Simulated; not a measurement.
# RbCl (Fm-3m): lattice thermal conductivity, part 2 of 3

Wanted: κ(T), lifetimes and mean free paths for RbCl.

Experimental results on record:
- thermal conductivity 2.8 W/m/K near room temperature (given in “Combining the AFLOW GIBBS and Elastic Libraries to efficiently and robustly screen thermo-mechanical properties of solids”, 2017, arXiv:1611.05714)

DFT LDA, scalar-relativistic, plane waves, PAW; PAW set soft_1.

So far. Step 2 (A first coarse run): The start is under -1.4 GPa at this level and looks like an insulator or semiconductor on this mesh. Step 4 (Relaxing to small residual forces and stress): The residual pressure is 0.0035 GPa, small enough for phonons. The relaxed cell has a = 6.377 Å (conventional setting).

The database entry behind the starting cell differs from later determinations by our own check (about 0.5 % short), so it need not match the best structure at ambient conditions.

## (5) Third-order constants and the Boltzmann equation

Pairs of atoms inside the cutoff are displaced in a supercell, the forces give the cubic constants, and these give the three-phonon rates of the Boltzmann equation.

input.yaml

```yaml
crystal:
  lattice:
    - [0.0, 3.1886530744, 3.1886530744]
    - [3.1886530744, 0.0, 3.1886530744]
    - [3.1886530744, 3.1886530744, 0.0]
  atoms:
    - { symbol: Rb, position: [0.0, 0.0, 0.0] }
    - { symbol: Cl, position: [0.5, 0.5, 0.5] }
kpoints:
  mp_grid: { grid: [6, 6, 6] }
hamiltonian:
  xc: lda
  pseudopotentials: { kind: paw, paw: { folder: soft_1 }, xc_functional: pbe }
scf:
  occupations: { method: fixed }
  lower_state_search: "off"
output:
  eigenvalues: true
phonons:
  method: fd
  dielectric: true
  qmesh: [6, 6, 6]
  temperatures: { t_max: 1000, t_step: 50 }
  qpath:
    path:
      - [[0.0, 0.0, 0.0], [0.5, 0.0, 0.5], [0.5, 0.25, 0.75], [0.375, 0.375, 0.75], [0.0, 0.0, 0.0], [0.5, 0.5, 0.5], [0.625, 0.25, 0.625], [0.5, 0.25, 0.75], [0.5, 0.5, 0.5], [0.375, 0.375, 0.75]]
      - [[0.625, 0.25, 0.625], [0.5, 0.0, 0.5]]
    npoints: 10
  third_order: { supercell: [3, 3, 3], pair_cutoff: 4.659 }
  lattice_thermal_conductivity:
    qmesh: [17, 17, 17]
    temperatures: [100.0, 150.0, 200.0, 300.0, 400.0, 500.0]
    isotope_mass_variance:
      - { species: Cl, variance: 0.0005827 }
      - { species: Rb, variance: 0.0001097 }
```

The run is started by

```
$ dft run input.yaml --threads 18 --pin off --max-ram 92160MiB --backend cuda --events-out ev --progress --plain --runs-dir out
```

Numbers of over 12 decimals in the logs are rounded to 6 here.

What it wrote:

```text
Warning: phonons.dielectric: true without phonons.rigid_motions: the static dielectric tensor ε⁰ will be withheld (ε∞, Z* and the rows of modes are given); for a crystal or a slab, whose only rigid motions are the translations, set phonons.rigid_motions: translations
[...]
Crystal: 12 atoms, lattice volume = 389.048 Å³
Basis set: ecut = 420 eV, 7569 PW (Γ), FFT grids on a1, −a1+a2+a3, −a1+a3
Bands: 60, of which v1, the nominal top of the filled ones, is band 48 counted from 1 (47 counted from 0)
Symmetry: 24 space group operations
k-points: 16 of 36
[...]
SCF iter   1: F=—  HF=-25312.618287 eV  |F-HF|=—  |Δ(HF+E_count)|=         —  Δρ=3.07e-8  dr2=1.18e-12  ethr=1.00e-12  ⟨swp⟩=3.0  Hψ=2430  notcnv=0
[...]
SCF iter   2: F=-25312.618287 eV  HF=-25312.618287 eV  |F-HF|=0.00e0  |Δ(HF+E_count)|=  7.28e-12  Δρ=1.48e-8  dr2=2.85e-13  ethr=1.00e-12  ⟨swp⟩=3.0  Hψ=2162  notcnv=0
SCF 1 converged in 2 iterations: F = -25312.618287 eV  dr2 = 2.85e-13
[...]
Crystal: 2 atoms, lattice volume = 64.841 Å³
Basis set: ecut = 420 eV, 1243 PW (Γ), exchange–correlation on 64×64×64 points (8 copies of the dense FFT grid, shifted against one another)
Bands: 12, of which v1, the nominal top of the filled ones, is band 8 counted from 1 (7 counted from 0)
Symmetry: 48 space group operations
k-points: 30 of 216 (irreducible under 8 space group operations, time reversal used)
[...]
SCF iter   1: F=—  HF=-4218.769699 eV  |F-HF|=—  |Δ(HF+E_count)|=         —  Δρ=3.30e-7  dr2=4.71e-11  ethr=4.52e-8  ⟨swp⟩=5.1  Hψ=3370  notcnv=0  defer=59
eigensolver tolerance schedule: the retry pair's looser diagonalisation over-reported the residual by 153597.34 of it (diagonalisation noise at an unbounded share of the residual, at the tolerance the schedule requests for it); recorded, not acted on — ethr = c·dr2/N_el stays at c = 1.0e-1
[...]
SCF iter   2: F=—  HF=-4218.769715 eV  |F-HF|=—  |Δ(HF+E_count)|=   1.53e-5  Δρ=2.95e-7  dr2=5.81e-11  ethr=1.00e-12  ⟨swp⟩=9.3  Hψ=2448  notcnv=0
SCF iter   3: F=-4218.769715 eV  HF=-4218.769715 eV  |F-HF|=9.09e-12  |Δ(HF+E_count)|=  1.55e-11  Δρ=1.45e-7  dr2=1.01e-11  ethr=1.00e-12  ⟨swp⟩=1.8  Hψ=880  notcnv=0
SCF 2 converged in 3 iterations: F = -4218.769715 eV  dr2 = 1.01e-11
[...]
SCF 3 converged in 7 iterations: F = -25312.618280 eV  dr2 = 9.65e-13
[...]
symmetry images taken by strict's conditions (phonons.symmetry_images: auto; settled by no image being taken that strict refuses)
  supercell 10 (6 cells, vectors [1, 0, 0], [0, 1, 0], [0, 0, 6] in multiples of the cell's): 3 displaced members by 0.0025 Å; free energy -25312.618287 eV; taken off its force constants: by the sum rule 7.8e-5, by the symmetrisation 2.7e-5 eV/Å²; Γ matrix within 1.9e-7 eV/Å² of supercell 1's
[...]
q = [0.0000, 0.0000, 0.0000] (star 1, supercell 1; hermiticity 9.56e-17, symmetrization 1.57e-5): -0.00 -0.00 0.00 131.80 131.80 131.80
[...]
joined force constants: q→R imaginary residual 1.52e-18
  density of states and harmonic sums: on the 18×18×18 q-mesh, interpolated from the force constants of a 6×6×6 supercell (with the dipole–dipole term)
  largest difference from the sums on the solved wave vectors: F 4.62e-3 eV, S 5.77e-6 and C_V 1.15e-6 eV/K
  zero-point energy: 0.037607 eV/cell   skipped modes (ω ≤ 0): 3   left out of the sums: 8.57e-5 of the cell's modes: C_V's classical limit lies that fraction below 3 k_B per atom; for a crystal, a wire or a layer, F and S can be off by more, and a phonons.interpolated_qmesh denser along its periods is the remedy for the sampling
--- Third-order force constants: 50 member SCFs in a 3×3×3 supercell (pair cutoff 4.659 Å, amplitude 0.03 Å, SCF threshold 1.00e-9 eV, Σ member SCF iterations 343) ---
[...]
sum-rule residual: 5.532e-2 → 5.468e-16 eV/Å³; symmetrization residual: 2.097e-3 eV/Å³; largest sum-rule correction relative to its orbit: 1.444e-1, on the orbit of the block of home site 0 with site 0 of cell (-1, 0, 0) and site 0 of cell (-1, 0, 0), whose norm before the correction was 2.502e-1 eV/Å³
--- Lattice thermal conductivity: 17×17×17 mesh (165 irreducible points), tetrahedron method ---
  three-phonon and isotope scattering only; four-phonon, boundary and, in a metal, phonon-electron scattering are left out
  each conductivity is what the modes' populations carry and what the coherences between them add
  conductivity (a third of the tensor's trace), W/(m K), in the relaxation-time approximation and from the full solution:
       T (K)   relaxation time   full solution  iterations             ending  least Ritz value
      100.00           15.9380         16.3410           7          converged          7.478e-1
      150.00           10.1995         10.4539           7          converged          7.017e-1
      200.00            7.5599          7.7510           7          converged          6.853e-1
      300.00            5.0210          5.1515           8          converged          6.625e-1
      400.00            3.7782          3.8782           8          converged          6.539e-1
      500.00            3.0393          3.1205           8          converged          6.485e-1
```

Elapsed: 55 s, on 1 × NVIDIA GB200 with 18 threads of Arm Neoverse V2, shared host; peak memory 2.2 GiB.

Numbers from this step:

```
Γ frequencies                              : 0, 0, 0, 131.8, 131.8, 131.8 cm⁻¹ (negative: imaginary)
lowest frequency on the path               : 0 cm⁻¹
zero-point energy                          : 0.03761 eV/cell
point group                                : m-3m
highest frequency                          : 183 cm⁻¹
Debye temperature from the second moment   : 201 K
κ at 300 K (relaxation time)               : 5.021 W/m/K
κ at 300 K (full solution)                 : 5.152 W/m/K
dipole term                                : run
mean free path at half of κ                : 19.9 nm
share of κ above the three lowest branches : 0.033
third-order blocks                         : 350
periodic aliases dropped                   : 24
largest relative sum-rule correction       : 0.1444
displaced cells, third order               : 50
```

LO-TO term included. Phonon branches along the path, in cm⁻¹:

```
    point  branch 1  branch 2  branch 3  branch 4  branch 5  branch 6
        Γ         0         0         0       132       132       183
        X        39        39        75       135       135       140
        W        61        61        84       128       138       138
        K        59        67        75       129       138       139
        Γ         0         0         0       132       132       183
        L        75        75       108       121       121       151
        U        59        67        75       129       138       139
        W        61        61        84       128       138       138
        L        75        75       108       121       121       151
        K        59        67        75       129       138       139
jump to U        59        67        75       129       138       139
        X        39        39        75       135       135       140
```

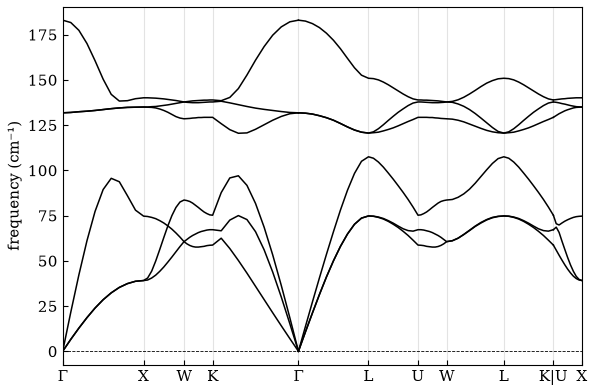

Phonon branches along the path.

W/m/K. Kappa, by row:

```
T (K)  RTA xx  RTA yy  RTA zz  full xx  full yy  full zz  coherence part xx  coherence part yy  coherence part zz     ending  iterations  least Ritz value
  100   15.94   15.94   15.94    16.34    16.34    16.34            0.02123            0.02123            0.02123  converged           7             0.748
  150    10.2    10.2    10.2    10.45    10.45    10.45            0.02734            0.02734            0.02734  converged           7             0.702
  200    7.56    7.56    7.56    7.751    7.751    7.751            0.03251            0.03251            0.03251  converged           7             0.685
  300   5.021   5.021   5.021    5.152    5.152    5.152            0.04181            0.04181            0.04181  converged           8             0.663
  400   3.778   3.778   3.778    3.878    3.878    3.878            0.05019            0.05019            0.05019  converged           8             0.654
  500   3.039   3.039   3.039     3.12     3.12     3.12            0.05776            0.05776            0.05776  converged           8             0.649
```

The lattice thermal conductivity by temperature:

```
temperature (K)  RTA xx (W/m/K)  full xx (W/m/K)
            100            15.9             16.3
            150            10.2             10.4
            200            7.56             7.75
            300            5.02             5.15
            400            3.78             3.88
            500            3.04             3.12
```

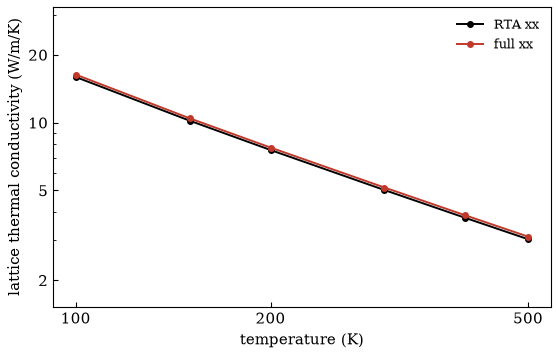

Lattice thermal conductivity against temperature.

The modes has structure finer than the step of the table below, so its rows give means over 10 cm⁻¹, whole bins alone (the curve runs from -10 to 198 cm⁻¹). Peaks (cm⁻¹: height): Cl 132.3: 0.109; Rb 72.3: 0.0741, 91.8: 0.0462, 133.6: 0.0353.

Phonopy on the run's constants, 15x15x15 mesh, Gaussian sigma 2.0 cm⁻¹. Modes against wavenumber; means over each step; values in 1/cm⁻¹/cell:

```
wavenumber (cm⁻¹)       Cl       Rb
                0   3.0e-5   7.3e-5
               10   3.2e-4   7.7e-4
               20  0.00137  0.00342
               30  0.00340  0.00885
               40  0.00759   0.0209
               50  0.00956   0.0298
               60  0.00994   0.0398
               70  0.00843   0.0631
               80  0.00404   0.0281
               90  0.00469   0.0396
              100  0.00143   0.0143
              110   7.3e-5   6.5e-4
              120   0.0370  0.00339
              130    0.100   0.0254
              140   0.0651   0.0144
              150   0.0274  0.00268
              160   0.0112  0.00234
              170  0.00585  0.00182
              180  0.00214   8.1e-4
              190   2.3e-5   9.6e-6
```

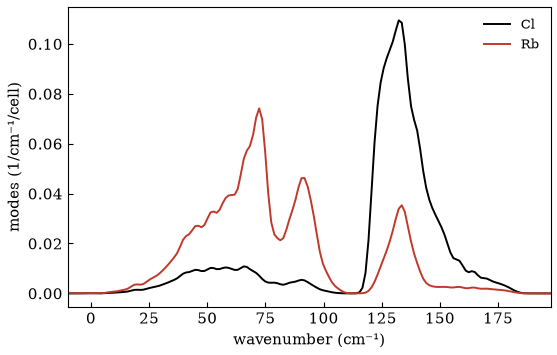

Modes against wavenumber.

Distinct triplets, nearest first. Third order norms, by row:

```
   sites  side 1 (Å)  side 2 (Å)  side 3 (Å)  norm of the 27 components (eV/Å³)
Rb-Rb-Rb           0           0           0                                  0
Cl-Cl-Cl           0           0           0                                  0
Rb-Cl-Cl           0        3.19        3.19                              4.241
Rb-Cl-Rb           0        3.19        3.19                              4.449
Rb-Cl-Cl        3.19        3.19        4.51                              0.055
Rb-Cl-Rb        3.19        3.19        4.51                              0.069
Rb-Rb-Rb           0        4.51        4.51                              0.253
Rb-Rb-Rb        4.51        4.51        4.51                              0.011
Cl-Cl-Cl           0        4.51        4.51                              0.112
Cl-Cl-Cl        4.51        4.51        4.51                              0.015
```

Born charge (rows field, columns displacement) (e), principal values of the symmetric part by kind of site:

```
atom  atoms with these values    low  middle   high   mean
 Rb1                        1   1.16    1.16   1.16   1.16
 Cl2                        1  -1.16   -1.16  -1.16  -1.16
```

In full for Rb1:

```
1.16 0.00 0.00
0.00 1.16 0.00
0.00 0.00 1.16
```

RTA, 300 K. Kappa by branch, by row:

```
branch (by rank)  mean frequency (THz)  mean rms speed (km/s)  median lifetime (ps)  share of kappa
               1                  1.51                   1.52                  10.8           0.437
               2                  1.86                   1.52                  5.68           0.351
               3                  2.55                   1.44                  3.53           0.179
               4                   3.8                   0.49                  2.09           0.007
               5                  3.98                   0.45                  2.28           0.008
               6                  4.47                   0.85                  1.82           0.018
```

The spectral kappa at 300 K has structure finer than the step of the table below, so its rows give means over 0.5 THz, whole bins alone (the curve runs from 0.05 to 5.45 THz). Peaks (THz: height): relaxation time (W/m/K/THz) 0.45: 1.87, 1.05: 2.43, 1.45: 3.76, 1.65: 4.06, 1.85: 3.52; full solution (W/m/K/THz) 0.45: 1.89, 1.05: 2.47, 1.45: 3.85, 1.65: 4.11, 1.85: 3.56.

The spectral kappa at 300 K by frequency; means over each step; values in W/m/K/THz:

```
frequency (THz)  relaxation time (W/m/K/THz)  full solution (W/m/K/THz)
            0.5                         1.24                       1.25
            1.0                         2.03                       2.06
            1.5                         3.39                       3.47
            2.0                         2.04                       2.05
            2.5                        0.717                      0.782
            3.0                        0.154                      0.216
            3.5                       0.0240                     0.0150
            4.0                        0.140                      0.169
            4.5                        0.130                     0.0898
            5.0                       0.0327                     0.0483
```

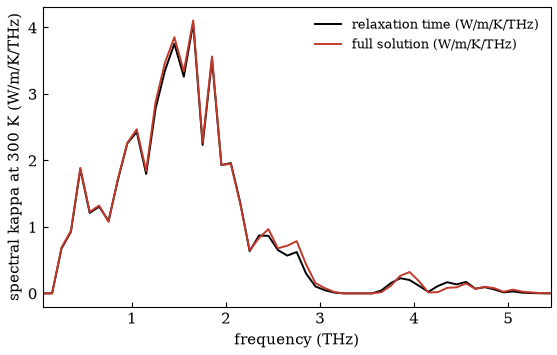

Spectral kappa at 300 K against frequency.

Relaxation-time solution. Table of share of κ carried by shorter paths by mean free path:

```
mean free path (nm)  100 K  300 K  500 K
              0.464      0      0  0.002
              0.681      0  0.001  0.007
                  1      0  0.005  0.022
               1.47      0  0.018  0.033
               2.15  0.002  0.028  0.046
               3.16  0.009   0.04  0.069
               4.64  0.014  0.058  0.146
               6.81  0.018  0.111  0.261
                 10  0.026   0.21  0.409
               14.7   0.04  0.355  0.611
               21.5  0.085  0.546  0.804
               31.6   0.16   0.73  0.866
               46.4  0.298  0.858  0.889
               68.1   0.48  0.886  0.908
                100  0.689  0.897  0.924
                147   0.83  0.924  0.948
                215   0.88  0.948  0.991
                316  0.892  0.961      1
                464  0.916      1      1
                681  0.939      1      1
               1000  0.959      1      1
               1470      1      1      1
```

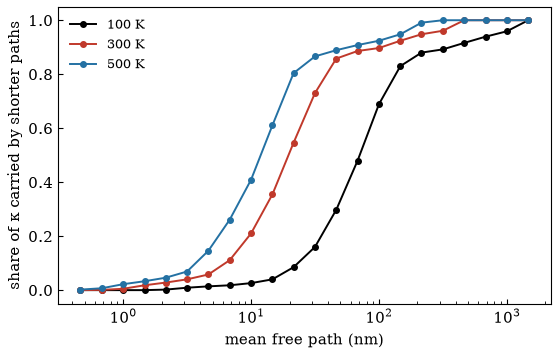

Share of κ carried by shorter paths against mean free path.

(Continued in part 3 of 3.)

[Logs are printed without paths, hosts, clocks, repeated set-up lines and the standing remarks that a program may print on its own settings, such as how far it seeks lower states.]

[Hosts, paths, dates, database ids (printed as entryN), source tags and the programs' standing remarks are cut or masked in the printed files.]

[A step with changed settings may run another functional than the one named; its input shows which.]
